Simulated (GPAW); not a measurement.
Two runs on CsBr (Pm-3m).

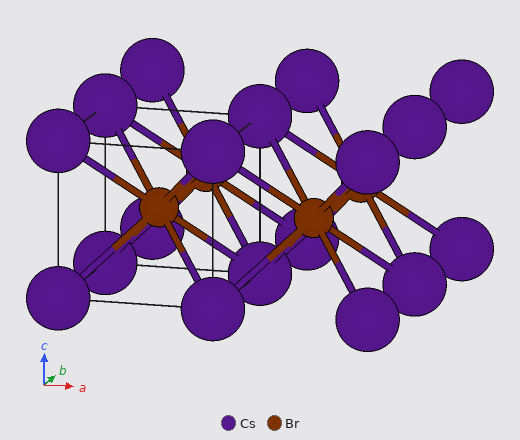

The structure (caesium purple, bromine brown). 2×2×1 cells are drawn. Some periodic images of atoms are drawn too.

The database entry behind the starting cell differs from later determinations by our own check (0.1 to 0.3 % short, probably kX units), so it need not match the best structure at ambient conditions.

It takes space group Pm-3m (No. 221, cubic). The conventional cell has a = 4.286 Å, b = 4.286 Å, c = 4.286 Å, α = 90.00°, β = 90.00°, γ = 90.00°. Nearest to Cs lie 8 Br at 3.71 Å. Br has 8 Cs at 3.71 Å nearest. Farther neighbours and most contacts between anions are not listed.

```xyz
2
Lattice="4.2860 0.0000 0.0000 0.0000 4.2860 0.0000 0.0000 0.0000 4.2860" Properties=species:S:1:pos:R:3 pbc="T T T"
Cs    0.0000    0.0000    0.0000
Br    2.1430    2.1430    2.1430
```

The cell and positions come from the Crystallography Open Database and are kept as given unless a step says otherwise. Spin-orbit coupling is left out unless a run names it.

The first (GPAW, G0W0 on LDA, PAW, 4×4×4 mesh, 127 bands, screening to 80 eV, Godby-Needs plasmon pole) moved the gap on the mesh from 4.14 eV to 6.44 eV.

Q: What gap does the second give (GPAW, G0W0 on LDA, PAW, 4×4×4 mesh, 127 bands, screening to 80 eV, full frequency, Hilbert transform)?

6.46 eV, that is +0.02 eV from the first. These two treatments agree here; that need not hold for other pole counts or grids.

These stock PAW sets were not made for GW; the filled d or f shell of Br lies in the frozen core, which bears on start and correction.

In the G0W0 run levels were corrected at 1 k point alone, so a gap called «on the mesh» is the least over those, and an edge elsewhere would be missed.

Wall times in the study that this comes from, which may hold more runs than are used here (GPAW, LDA, CsBr, 2 atoms, k-mesh 4×4×4, cutoff 450 eV), all on 4 MPI ranks of Arm Neoverse V2, shared host:

| run | bands | screening cutoff | frequencies | wall time |
| --- | --- | --- | --- | --- |
| states at fixed density | 137 | – | – | 15 s |
| G0W0 | 127 | 80 eV | plasmon pole | 20 s |
| G0W0 | 127 | 80 eV | full frequency | 39 s |

Each time is that of one step. Some steps read the files of earlier runs, which need not all be listed here.

[Paths, hosts, dates, memory and timing lines, banners, echoed tables and standing remarks are left out of the program output.]

[Logs are printed without paths, hosts, clocks, repeated set-up lines and the standing remarks that a program may print on its own settings, such as how far it seeks lower states.]

[Runs of the session that timed out or met a known fault of the program may be left out.]

[Hosts, paths, dates, database ids (printed as entryN), source tags and the programs' standing remarks are cut or masked in the printed files.]
